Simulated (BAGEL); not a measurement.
# PBr3 (phosphorus tribromide): B3LYP/cc-pVDZ (density fitting with cc-pvqz-jkfit)

Aim: the energy change on altering one bond length of PBr3 (phosphorus tribromide) at B3LYP/cc-pVDZ (density fitting with cc-pvqz-jkfit), from 2 runs. 

The results are computed with BAGEL 1.2.2.

2 further runs of the same task are left out: 2 set aside as unsound or not needed. Runs told in other sessions of the task aren't counted.

**Measured values to compare with.**

From NIST CCCBDB, for the gas: dipole moment 0.61 D.

The runs below are set against these values where they give the same quantity.

## (1) The system as given

The species is PBr3 (4 atoms), meant as a singlet with charge 0. As SMILES, `BrP(Br)Br`. The shape is that of a PBE0-D4/def2-TZVP optimisation.

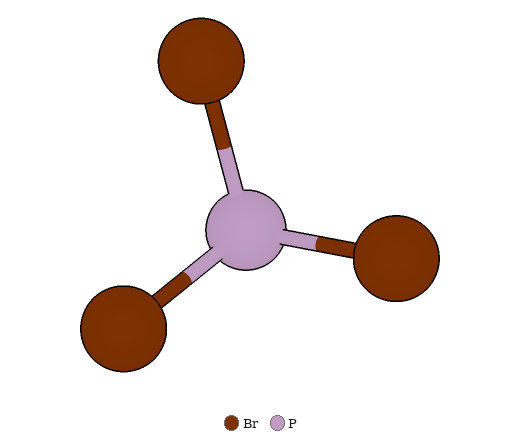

Viewed from a chosen angle; bromine brown, phosphorus pink.

## (2) A single-point energy at B3LYP/cc-pVDZ (density fitting with cc-pvqz-jkfit)

Contents of input.json:

```json
{ "bagel": [

{
  "title": "molecule",
  "basis": "cc-pvdz.json",
  "df_basis": "cc-pvqz-jkfit",
  "angstrom": true,
  "geometry": [
    { "atom": "Br", "xyz": [   -0.187020,    0.461130,    1.938200 ] },
    { "atom": "P", "xyz": [   -0.627950,   -0.405170,   -0.060820 ] },
    { "atom": "Br", "xyz": [    1.282150,   -1.446880,   -0.516700 ] },
    { "atom": "Br", "xyz": [   -0.467180,    1.390910,   -1.360660 ] }
  ]
},
{ "title": "ks", "xc_func": "b3lyp" },
{ "title": "print", "file": "orbitals.molden", "orbitals": true }

]}
```

The basis set cc-pVDZ is read from a file made from the Basis Set Exchange's data (not shown).

Run with:

```bash
$ BAGEL_NUM_THREADS=1 BAGEL input.json > input.out
```

The log of the run:

```text
* using 1 threads per process

  ===============================================================
  ===============================================================

  *** Geometry ***

  { "atom" : "Br", "xyz" : [     -0.353417,      0.871409,      3.662667 ] },
  { "atom" : "P", "xyz" : [     -1.186654,     -0.765660,     -0.114933 ] },
  { "atom" : "Br", "xyz" : [      2.422912,     -2.734207,     -0.976421 ] },
  { "atom" : "Br", "xyz" : [     -0.882842,      2.628439,     -2.571275 ] },

  Number of auxiliary basis functions:      802

  Since a DF basis is specified, we compute 2- and 3-index integrals:
    o Being stored without compression. Storage requirement is 0.063 GB

  Number of basis functions:       99
  Number of electrons      :      120

    * METHOD: MOLECULE                             0.82

  *** Kohn-Sham DFT ***

    * Removing 7040 points whose weight is below 1.00e-10
    * Grid points: 52584

  === Nuclear Repulsion ===
   940.4624680214

       - DIIS with orbital gradients will be used.

  === KS iteration (b3lyp / cc-pvdz.json) ===
      0      -8045.90629198          0.08013802           0.68
      1      -8050.45072555          0.09545394           0.67
      2      -8056.95726277          0.05554002           0.67
      3      -8063.02949367          0.02830071           0.67
      4      -8063.76233097          0.01255760           0.67
      5      -8063.87807628          0.00451011           0.67
      6      -8063.89988803          0.00066903           0.68
      7      -8063.90054245          0.00009034           0.67
      8      -8063.90055700          0.00000861           0.67
      9      -8063.90055710          0.00000082           0.68
     10      -8063.90055710          0.00000031           0.68
     11      -8063.90055710          0.00000024           0.68
     12      -8063.90055710          0.00000004           0.68
     13      -8063.90055710          0.00000001           0.68
     14      -8063.90055710          0.00000000           0.69
    * SCF iteration converged.

    * Permanent dipole moment:
           (    0.157577,     0.101545,     0.015045) a.u.

    * METHOD: KS                                  10.46

    * METHOD: PRINT                                0.03

  ===============================================================
```

It took 12 s on 1 thread of Arm Neoverse V1, shared host; peak memory 0.45 GiB.

## (3) The distorted shape at the same level

Contents of input.json:

```json
{ "bagel" : [

{
  "title" : "molecule",
  "basis" : "cc-pvdz.json",
  "df_basis" : "cc-pvqz-jkfit",
  "angstrom" : true,
  "geometry" : [
    { "atom" : "Br", "xyz" : [      -0.473550,       0.617395,       2.006586 ] },
    { "atom" : "P", "xyz" : [      -0.914480,      -0.248905,       0.007566 ] },
    { "atom" : "Br", "xyz" : [       1.282150,      -1.446880,      -0.516700 ] },
    { "atom" : "Br", "xyz" : [      -0.753710,       1.547175,      -1.292274 ] }
  ]
},

{ "title" : "ks", "xc_func" : "b3lyp" },

{ "title" : "print", "file" : "orbitals.molden", "orbitals" : true }

]}
```

The basis set cc-pVDZ is read from a file made from the Basis Set Exchange's data (not shown).

Run with:

```bash
$ BAGEL_NUM_THREADS=1 BAGEL input.json > input.out
```

The log of the run:

```text
* using 1 threads per process

  ===============================================================
  ===============================================================

  *** Geometry ***

  { "atom" : "Br", "xyz" : [     -0.894880,      1.166707,      3.791898 ] },
  { "atom" : "P", "xyz" : [     -1.728117,     -0.470362,      0.014298 ] },
  { "atom" : "Br", "xyz" : [      2.422912,     -2.734207,     -0.976421 ] },
  { "atom" : "Br", "xyz" : [     -1.424305,      2.923737,     -2.442044 ] },

  Number of auxiliary basis functions:      802

  Since a DF basis is specified, we compute 2- and 3-index integrals:
    o Being stored without compression. Storage requirement is 0.063 GB

  Number of basis functions:       99
  Number of electrons      :      120

    * METHOD: MOLECULE                             0.82

  *** Kohn-Sham DFT ***

    * Removing 6736 points whose weight is below 1.00e-10
    * Grid points: 52888

  === Nuclear Repulsion ===
   897.2832781685

       - DIIS with orbital gradients will be used.

  === KS iteration (b3lyp / cc-pvdz.json) ===
      0      -8046.14963364          0.07816156           0.69
      1      -8049.52852270          0.09645371           0.67
      2      -8056.27459195          0.05569529           0.68
      3      -8062.51553000          0.03423187           0.68
      4      -8063.74578010          0.01254363           0.67
      5      -8063.86304173          0.00503005           0.67
      6      -8063.88910638          0.00108489           0.67
      7      -8063.89129078          0.00050236           0.68
      8      -8063.89185901          0.00007153           0.68
      9      -8063.89186730          0.00001724           0.68
     10      -8063.89186758          0.00000340           0.68
     11      -8063.89186759          0.00000178           0.68
     12      -8063.89186759          0.00000107           0.68
     13      -8063.89186760          0.00000038           0.68
     14      -8063.89186760          0.00000013           0.68
     15      -8063.89186760          0.00000005           0.69
     16      -8063.89186760          0.00000001           0.68
    * SCF iteration converged.

    * Permanent dipole moment:
           (    0.669129,    -0.345078,    -0.154249) a.u.

    * METHOD: KS                                  11.87

    * METHOD: PRINT                                0.03

  ===============================================================
```

Wall time 13 s (1 thread of Arm Neoverse V1, shared host); peak memory 0.45 GiB.

## (4) What came out

Level: B3LYP/cc-pVDZ (density fitting with cc-pvqz-jkfit).

| quantity | value |
| --- | --- |
| first shape: total energy | -8063.90056 Eh |
| first shape: dipole moment | 0.48 D |
| first shape: HOMO energy | -7.57 eV |
| first shape: LUMO energy | -2.20 eV |
| first shape: HOMO–LUMO gap | 5.37 eV |
| distorted shape: total energy | -8063.89187 Eh |
| distorted shape: dipole moment | 1.95 D |
| distorted shape: HOMO energy | -7.70 eV |
| distorted shape: LUMO energy | -3.43 eV |
| distorted shape: HOMO–LUMO gap | 4.27 eV |
| energy change with the P2–Br3 bond stretched from 2.223 to 2.556 Å | 0.236 eV |

What this shows: With the P2–Br3 bond stretched from 2.223 to 2.556 Å the energy rises by 0.24 eV (22.8 kJ/mol). The first shape isn't relaxed at this level, so the change isn't measured from a minimum. The measured dipole moment is 0.61 D (NIST CCCBDB); the computed value is 0.13 D (22 %) too low.
